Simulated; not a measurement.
# Where V_P puts its levels in the gap of BP (F-43m), part 2 of 2

Aim: at which Fermi levels does V_P in BP (F-43m) change its charge? The model is a cell of 64 host atoms with 1 P taken out.

Place-levels on r2SCAN runs: charge-transition levels and formation energies with image-charge correction and potential alignment at the atomic sites; PAW set soft_1.

So far: The structure; What was run first.

## (3) Levels against the band edges, r2SCAN

A charged cell interacts with its images and the background, and its potential has another zero than the host's. place-levels removes the first by a point-charge model, screened by the static dielectric constant since the ions have relaxed around the charge, and the second by comparing potentials at atoms far from the defect.

The host is a run of the defect-free crystal in the same cutoffs, grids and k-points, so that basis and sampling errors cancel in part in the differences. The host is run in a cell of 8 atoms on a matching mesh. Its band edges are searched through the zone by a band path, so the gap is smaller than, or equal to, that on the mesh. Chemical potentials are energies per atom of P (black phosphorus), run with the same functional and cutoff.

levels.point.yaml

```yaml
host:
  run: host.point.run
states: [qm1.point.run, q0_M1.point.run, qp1.point.run, qp2_M1.point.run, qp3.point.run, qm1_M2.point.run, qp3_M2.point.run]
geometry_from:
  qm1.point.run: qm1.relax.run
  q0_M1.point.run: q0_M1.relax.run
  qp1.point.run: qp1.relax.run
  qp2_M1.point.run: qp2_M1.relax.run
  qp3.point.run: qp3.relax.run
  qm1_M2.point.run: qm1_M2.relax.run
  qp3_M2.point.run: qp3_M2.relax.run
  host.point.run: host.relax.run
chemical_potentials:
  P:
    energy: -759.166194
    dataset: "<sha256 of the dataset>"
epsilon: 9.31
static_epsilon: 9.42
vertical:
  - { from: qm1.point.run, to: qm1.point_neutral.run }
  - { from: qp1.point.run, to: qp1.point_neutral.run }
  - { from: qp2_M1.point.run, to: qp2_M1.point_neutral.run }
  - { from: qp3.point.run, to: qp3.point_neutral.run }
  - { from: qm1_M2.point.run, to: qm1_M2.point_neutral.run }
  - { from: qp3_M2.point.run, to: qp3_M2.point_neutral.run }
```

Launch:

```console
$ dft place-levels levels.point.yaml -- --threads 4 --pin off --max-ram 7536MiB
```

Log:

```text
[... repeated set-up lines and file paths are left out, and long positions are rounded to six places ...]
(+3/+2) 0.095 eV beneath the valence edge (-1.314 eV without the band-filling correction), in the valence band; not on the lower envelope
(+2/+1) 0.251 eV beneath the valence edge (-0.855 eV without the band-filling correction), in the valence band; not on the lower envelope
(+1/0) 0.660 eV above the valence edge, 0.708 eV under the conduction edge
(0/-1) 1.220 eV above the valence edge, 0.148 eV under the conduction edge
(+3/+1) 0.173 eV beneath the valence edge (-1.084 eV without the band-filling correction), in the valence band: charges between them are lowest nowhere
formation energy of charge +3: +5.634 eV with the Fermi level at the valence edge
formation energy of charge +2: +5.539 eV with the Fermi level at the valence edge
formation energy of charge +1: +5.288 eV with the Fermi level at the valence edge
formation energy of charge 0: +5.947 eV with the Fermi level at the valence edge
formation energy of charge -1: +7.167 eV with the Fermi level at the valence edge
vertical -1 to 0: no energy, since no alignment is typed
  the change from vertical[0].from (qm1.point.run) to vertical[0].to (qm1.point_neutral.run): by its spins about the atoms it stands at 0.345 0.366 0.596, with an rms radius of about 3.2 Å (1.8 2.0 1.8 Å across the planes of the cell's vectors); [...]
vertical +1 to 0: no energy, since no alignment is typed
  the change from vertical[1].from (qp1.point.run) to vertical[1].to (qp1.point_neutral.run): by its potential at epsilon 9.31 it stands at 0.370 0.371 0.620, with an rms radius of about 3.1 Å (1.8 1.8 1.8 Å across the planes of the cell's vectors); [...]
vertical +2 to 0: no energy, since no alignment is typed
  the change from vertical[2].from (qp2_M1.point.run) to vertical[2].to (qp2_M1.point_neutral.run): by its potential at epsilon 9.31 it stands at 0.374 0.373 0.623, with an rms radius of about 3.1 Å (1.8 1.8 1.8 Å across the planes of the cell's vectors); [...]
vertical +3 to 0: no energy, since no alignment is typed
  the change from vertical[3].from (qp3.point.run) to vertical[3].to (qp3.point_neutral.run): by its potential at epsilon 9.31 it stands at 0.375 0.375 0.625, with an rms radius of about 3.2 Å (1.8 1.8 1.8 Å across the planes of the cell's vectors); [...]
vertical -1 to 0: no energy, since no alignment is typed
  the change from vertical[4].from (qm1_M2.point.run) to vertical[4].to (qm1_M2.point_neutral.run): by its potential at epsilon 9.31 it stands at 0.310 0.433 0.561, with an rms radius of about 3.3 Å (1.9 1.9 1.9 Å across the planes of the cell's vectors); [...]
vertical +3 to 0: no energy, since no alignment is typed
  the change from vertical[5].from (qp3_M2.point.run) to vertical[5].to (qp3_M2.point_neutral.run): by its potential at epsilon 9.31 it stands at 0.372 0.373 0.625, with an rms radius of about 3.9 Å (2.2 2.2 2.2 Å across the planes of the cell's vectors); [...]
  edges by r2scan, gap 1.368 eV; the host is sampled to repeats of 25.66 Å
  the defect's cells are sampled to repeats of 25.66 Å, like sampling
  charge +3: -28595.1895 eV with its correction of +0.691 eV, at epsilon 9.42, aligned at sites: -0.4868 eV, mean over 35 atomic sites at or beyond 4.54 Å from the host's site at [0.3751, 0.3751, 0.6251] by the defect at [0.3750, 0.3750, 0.6250], with [...]
  charge +2: -28587.2344 eV with its correction of +0.070 eV, at epsilon 9.42, aligned at sites: -0.4431 eV, mean over 35 atomic sites at or beyond 4.54 Å from the host's site at [0.3751, 0.3751, 0.6251] by the defect at [0.3750, 0.3750, 0.6250], with [...]
  charge +1: -28578.8206 eV with its correction of -0.160 eV, at epsilon 9.42, aligned at sites: -0.3988 eV, mean over 35 atomic sites at or beyond 4.54 Å from the host's site at [0.3751, 0.3751, 0.6251] by the defect at [0.3750, 0.3750, 0.6250], with [...]
  charge 0: +0.000 eV for its dipole among its images, +0.000 omitted
  charge -1: -28558.4036 eV with its correction of +0.534 eV, at epsilon 9.42, aligned at sites: -0.2946 eV, mean over 35 atomic sites at or beyond 4.54 Å from the host's site at [0.3751, 0.3751, 0.6251] by the defect at [0.3750, 0.3750, 0.6250], with [...]
  charge +3: states[6] (qp3_M2.point.run) stands 0.032 eV higher, with a moment of 2.00 μB against 0.00
  states[6] (qp3_M2.point.run): levels filled in part (TS 0.005 eV): its energy is of no whole electron's
  charge -1: states[0] (qm1.point.run) stands 0.271 eV higher, with a moment of 0.00 μB against 2.00
  of states[4] (qp3.point.run): it parts from the run at its places by a charge that spreads by about 1.8 Å along one vector (1.6 Å or more is wide), by its potential at epsilon 9.31, taken for that of held ions (one typed too small widens it), where the cell [...]
  of states[3] (qp2_M1.point.run): it parts from the run at its places by a charge that spreads by about 1.8 Å along one vector (1.6 Å or more is wide), by its potential at epsilon 9.31, taken for that of held ions (one typed too small widens it), where the [...]
  of states[2] (qp1.point.run): it parts from the run at its places by a charge that spreads by about 1.8 Å along one vector (1.6 Å or more is wide), by its potential at epsilon 9.31, taken for that of held ions (one typed too small widens it), where the cell [...]
  of states[1] (q0_M1.point.run): stability_check_not_made
  of states[5] (qm1_M2.point.run): it parts from the run at its places by a charge that spreads by about 1.9 Å along one vector (1.6 Å or more is wide), by its potential at epsilon 9.31, taken for that of held ions (one typed too small widens it), where the [...]
  of states[6] (qp3_M2.point.run): it parts from the run at its places by a charge that spreads by about 2.2 Å along one vector (1.6 Å or more is wide), by its potential at epsilon 9.31, taken for that of held ions (one typed too small widens it), where the [...]
  of states[0] (qm1.point.run): it parts from the run at its places by a charge that spreads by about 2 Å along one vector (1.6 Å or more is wide), by the spins about the atoms, where the cell does not tell a trapped carrier from a band state. [...]
  of vertical[0].from (qm1.point.run): its displacements don't fall off away from the defect: farther atoms stand 0.01 Å off the host's places. [...]
  of vertical[0].to (qm1.point_neutral.run): its displacements don't fall off away from the defect: farther atoms stand 0.01 Å off the host's places. [...]
  of vertical[1].from (qp1.point.run): it parts from the run at its places by a charge that spreads by about 1.8 Å along one vector (1.6 Å or more is wide), by its potential at epsilon 9.31, taken for that of held ions (one typed too small widens it), where [...]
  of vertical[1].to (qp1.point_neutral.run): stability_check_not_made
  of vertical[2].from (qp2_M1.point.run): stability_check_not_made; [...]
  of vertical[2].to (qp2_M1.point_neutral.run): stability_check_not_made
  of vertical[3].from (qp3.point.run): it parts from the run at its places by a charge that spreads by about 1.8 Å along one vector (1.6 Å or more is wide), by its potential at epsilon 9.31, taken for that of held ions (one typed too small widens it), where [...]
  of vertical[3].to (qp3.point_neutral.run): stability_check_not_made
  of vertical[4].from (qm1_M2.point.run): stability_check_not_made; [...]
  of vertical[4].to (qm1_M2.point_neutral.run): it set out from the moments of a save, which an earlier run chose (saved_moments_taken); seeded_moment_not_kept; stability_check_not_made
  vertical[5].from (qp3_M2.point.run): levels filled in part (TS 0.005 eV): its energy is of no whole electron's
  of vertical[5].from (qp3_M2.point.run): its moments are held at its close (magnetization.spin_locking), by a field of 0.028 eV a Bohr magneton, and its energy and levels are of the state that this holds: a run that lets them go can end lower; [...]
  of vertical[5].to (qp3_M2.point_neutral.run): stability_check_not_made
```

Run time: 0.89 s. Hardware: 4 threads of Arm Neoverse V1, shared host.

Levels between the charges placed, in eV above the valence top:

```
        gap (eV)  (+3/+2)  (+2/+1)  (+1/0)  (0/−1)
r2SCAN      1.37    -0.09    -0.25    0.66    1.22
```

Corrections by state:

```
charge  moment (μB)  image terms and alignment (eV)  band filling (eV)  ε used  over the lowest of its charge, as the program ranks them, band filling apart (eV)
    +3          0.0                           0.691             -1.823    9.42                                                                              0.000
    +2          1.0                           0.070             -0.604    9.42                                                                              0.000
    +1          0.0                          -0.160                  -    9.42                                                                              0.000
     0          1.0                           0.000                  -       -                                                                              0.000
    −1          2.0                           0.534                  -    9.42                                                                              0.000
    +3          2.0                           0.462                  -    9.42                                                                              0.032
    −1          0.0                           0.546                  -    9.42                                                                              0.271
```

The charged structures listed were also run neutral, and place-levels reads from each pair, by the potential or the spins, how wide the charge is by which they differ; that can be the carrier of either run.

```
charge  rms radius (Å)  spread where it is widest against the cell (Å)  wide from (Å)  reading
    +3             3.2                                            1.85           1.57     wide
    +2             3.1                                            1.81           1.57     wide
    +1             3.1                                            1.81           1.57     wide
    −1             3.3                                            1.89           1.57     wide
```

The neutral runs of these pairs need not share the spin of the lowest neutral state, and very wide values only mean spread over the cell.

From the program's caveats on the states, each cut to its opening words:

- charge +3, +2 (1 μB), +1: it parts from the run at its places by a charge that spreads by about 1.8 Å along one vector (1.6 Å or more is wide), by its potential at epsilon 9.31, taken [...]
- charge +3: a band-filling correction moves a carrier to the host's band edge, which changes its energy by -1.823 eV
- charge +2 (1 μB): a band-filling correction moves a carrier to the host's band edge, which changes its energy by -0.604 eV
- charge +2 (1 μB), 0 (1 μB), −1 (2 μB), +3 (2 μB): flagged: stability check not made
- charge −1 (2 μB): it parts from the run at its places by a charge that spreads by about 1.9 Å along one vector (1.6 Å or more is wide), by its potential at epsilon 9.31, taken [...]
- charge +3 (2 μB): it parts from the run at its places by a charge that spreads by about 2.2 Å along one vector (1.6 Å or more is wide), by its potential at epsilon 9.31, taken [...]
- charge +3 (2 μB): the host's ions (past the first shell or, of a walk that freed a part, those that it held) aren't shown at rest: they stand up to 0.034 Å off their sites, 1.37 [...]
- charge +3 (2 μB): its moments are held at its close (magnetization.spin_locking), by a field of 0.028 eV a Bohr magneton, and its energy and levels are of the state that this [...]
- charge −1: it parts from the run at its places by a charge that spreads by about 2 Å along one vector (1.6 Å or more is wide), by the spins about the atoms, where the [...]
- charge −1: the host's ions (past the first shell or, of a walk that freed a part, those that it held) aren't shown at rest: they stand up to 0.070 Å off their sites, 9.48 [...]
- charge −1: its displacements don't fall off away from the defect: farther atoms stand 0.01 Å off the host's places

The host's formation energy from the elements is -0.484 eV per atom; it sets how far the chemical potentials can move.

Limit set by the element alone; other compounds of these elements are not counted. Chemical potentials from the elements' reference states: B 0.00 eV, P -0.97 eV. Formation energies (B-rich), with the Fermi level at the valence top and at the conduction bottom (gap 1.37 eV):

```
charge  at valence top (eV)  at conduction bottom (eV)  correction included (eV)
    +3                 4.67                       8.77                     -1.13
    +2                 4.57                       7.31                     -0.53
    +1                 4.32                       5.69                     -0.16
     0                 4.98                       4.98                      0.00
    −1                 6.20                       4.83                      0.53
```

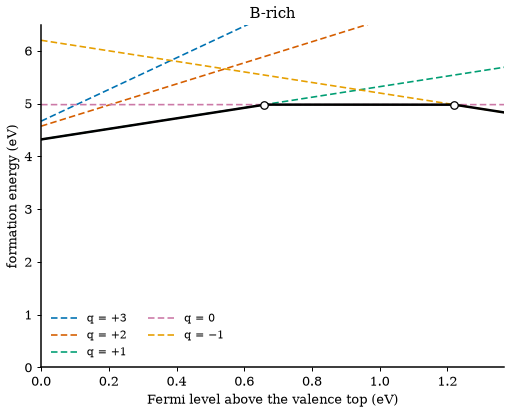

Formation energy against Fermi level; the thick line follows the lowest charge state and circles mark the transition levels.

Limit set by the element alone; other compounds of these elements are not counted. Chemical potentials from the elements' reference states: P 0.00 eV, B -0.97 eV. Formation energy by charge state (P-rich; gap 1.37 eV):

```
charge  at valence top (eV)  at conduction bottom (eV)  correction included (eV)
    +3                 5.63                       9.74                     -1.13
    +2                 5.54                       8.27                     -0.53
    +1                 5.29                       6.66                     -0.16
     0                 5.95                       5.95                      0.00
    −1                 7.17                       5.80                      0.53
```

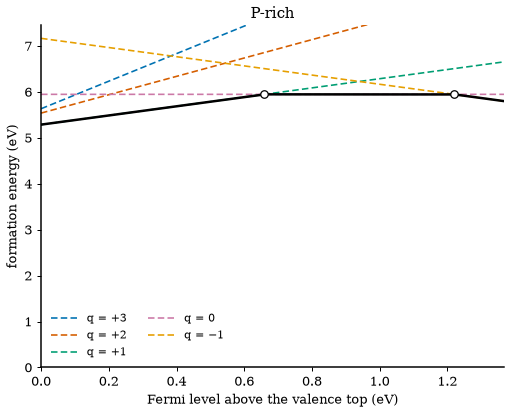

Formation energy against Fermi level; the thick line follows the lowest charge state and circles mark the transition levels.

## (4) Effect of the sampling

The relaxations' own energies give the levels at their sampling, for comparison.

levels.relax_mesh.yaml

```yaml
host:
  run: host.relax.run
states: [qm1.relax.run, q0_M1.relax.run, qp1.relax.run, qp2_M1.relax.run, qp3.relax.run, qm1_M2.relax.run, qp3_M2.relax.run]
chemical_potentials:
  P:
    energy: -759.166194
    dataset: "<sha256 of the dataset>"
```

Launch:

```console
$ dft place-levels levels.relax_mesh.yaml -- --threads 4 --pin off --max-ram 7536MiB
```

Log:

```text
[...]
(+1/0) 0.411 eV above the valence edge, 0.943 eV under the conduction edge
(0/-1) 1.330 eV above the valence edge, 0.024 eV under the conduction edge
[...]
formation energy of charge +3: +5.653 eV with the Fermi level at the valence edge
formation energy of charge +2: +5.564 eV with the Fermi level at the valence edge
formation energy of charge +1: +5.296 eV with the Fermi level at the valence edge
formation energy of charge 0: +5.706 eV with the Fermi level at the valence edge
formation energy of charge -1: +7.036 eV with the Fermi level at the valence edge
  edges by r2scan, gap 1.354 eV; the host is sampled to repeats of 12.83 Å
[... the lines on each state left out ...]
```

Wall time 0.24 s (4 threads).

Levels between neighbouring charges, in eV above the valence top:

```
                        gap (eV)  (+3/+2)  (+2/+1)  (+1/0)  (0/−1)
one point at (¼, ¼, ¼)      1.35    -0.09    -0.27    0.41    1.33
  a 2×2×2 shifted mesh      1.37    -0.09    -0.25    0.66    1.22
```

Going from one point at (¼, ¼, ¼) to a 2×2×2 shifted mesh moves the levels that carry no band-filling term by up to 0.25 eV and formation energies against the elements by up to 0.24 eV; band-filling terms, which differ between samplings, are in these energies.

## (5) What came out

| Item | Value |
| --- | --- |
| gap of the host | 1.37 eV (r2SCAN) |
| level (plus 3/plus 2) | 0.09 eV below the valence top, not a change between lowest states (-1.31 eV above the valence top without the band-filling term) |
| level (plus 2/plus 1) | 0.25 eV below the valence top, not a change between lowest states (-0.86 eV above the valence top without the band-filling term) |
| level (plus 1/0) | 0.66 eV above the valence top |
| level (0/minus 1) | 1.22 eV above the valence top |
| lowest of the charges placed, just above the valence top (0.02 eV) | +1 |
| lowest of the charges placed, just below the conduction bottom (0.02 eV) | −1 |
| lowest formation energy at mid-gap of the charges run, B-rich | 4.98 eV |
| lowest formation energy at mid-gap of the charges run, P-rich | 5.95 eV |

**Reading.** Of the charges placed (−1, 0, +1, +2 and +3), the lowest changes at 0.66 eV (+1/0) and 1.22 eV (0/−1) above the valence top, in a gap of 1.37 eV. (0/−1) lies nearer to a band edge than the share of the finite-size correction in it (0.53 eV), and that correction holds for a localised charge alone. (0/−1) lies 0.15 eV from a band edge, less than the doubt on such levels. Charges below −1 were not placed, so these runs say nothing of levels that involve them. States placed: +3 at 0 μB and 2 μB; +2 at 1 μB; +1 at 0 μB; 0 at 1 μB; −1 at 2 μB and 0 μB. Other spin states or structures, where not listed, weren't placed. The program finds carriers beyond a band edge of the host and adds a band-filling term at charge +2 (-0.60 eV) and +3 (-1.82 eV); steps to such a charge show no bound level, and a defect level inside a band would be read the same way. Going from one point at (¼, ¼, ¼) to a 2×2×2 shifted mesh moves the levels that carry no band-filling term by up to 0.25 eV and formation energies against the elements by up to 0.24 eV; band-filling terms, which differ between samplings, are in these energies. Keep in mind: r2SCAN makes the gap too small and tends to spread out bound carriers; force components of up to 0.75 eV/Å remain in a run at the final settings.

[Logs are printed without paths, hosts, clocks, repeated set-up lines and the standing remarks that a program may print on its own settings, such as how far it seeks lower states.]

[Hosts, paths, dates, database ids (printed as entryN), source tags and the programs' standing remarks are cut or masked in the printed files.]

[Where a table of states has a column of steps, it counts the stored structures, which are thinned; the runs took as many ionic steps or more.]

[A defect's name tells the site on which it was built; relaxed atoms can leave that site.]

[For some hosts the program warned that the k-mesh of the response run may be too coarse for force constants and the static dielectric constant; such warnings are not shown here.]
